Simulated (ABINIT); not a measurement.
CaSe (Fm-3m): how ε∞ follows the gap

The empty bands of CaSe (Fm-3m) are shifted up rigidly by Δ, and ε∞ is computed for each shift.

Symmetry: Fm-3m, No. 225, cubic system. Conventional cell: a = 5.912 Å, b = 5.912 Å, c = 5.912 Å, α = 90.00°, β = 90.00°, γ = 90.00°. Around Se on site b lie 6 Ca at 2.96 Å. Ca on site a has 6 Se at 2.96 Å as nearest neighbours.

Method: ABINIT 10.8.3, PBE, independent particles, k-mesh 10×10×10, Lorentzian half width 0.04 eV.

Launch of the response step: `optic optic.abi`. The series took 55 s in all, its band step included, on 4 threads of Arm Neoverse V2 (shared host).

```
Δ (eV)     ε∞
  0.00  6.081
  0.40  5.738
  0.80  5.442
  1.20  5.185
  1.60      ?
  2.00  4.757
```

With one effective transition at E₀ and fixed dipole strength, ε∞ − 1 = A/(E₀ + Δ), so 1/(ε∞ − 1) is linear in Δ.

Working, on the rows shown:

| x = Δ (eV) | y = 1/(ε∞ − 1) |
| --- | --- |
| 0 | 0.196812 |
| 0.4 | 0.21106 |
| 0.8 | 0.225124 |
| 1.2 | 0.238949 |
| 2 | 0.26617 |

Means: x̄ = 0.88, ȳ = 0.22762. Σ(x − x̄)(y − ȳ) = 0.08206, Σ(x − x̄)² = 2.368. Slope = 0.08206 / 2.368 = 0.03465; intercept = ȳ − slope · x̄ = 0.19713. Turned back into ε∞, the line misses the rows shown by at most 0.0081.

Task: Predict the last column of the withheld row from the fit.

Result: At x = 1.6 the line gives y = 0.25257, that is 4.959. The run gave 4.958, so the interpolation is off by 0.0012, 0.1 % of the range in the table.

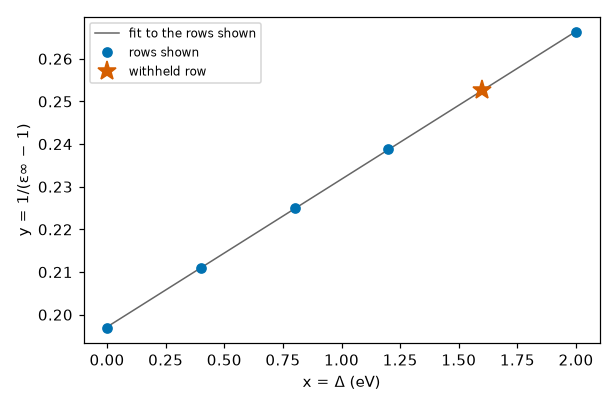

Refitted with all rows, the slope is 0.03467 and the intercept 0.19712. These give E₀ = intercept/slope = 5.7 eV, far above the least direct gap of 2.96 eV: most of the screening comes from transitions well over the edge. Over the first step ε∞ falls by 14 % per eV. The cell comes from an older database entry, whose edges can be off by a per cent or so. Excitons are left out and so are local fields; PBE gaps are as a rule too small. The values come from a sum over the points of one k-mesh and carry its error, which grows as the direct gap shrinks. Spin-orbit coupling is left out.

[Logs are printed without paths, hosts, clocks, repeated set-up lines and the standing remarks that a program may print on its own settings, such as how far it seeks lower states.]
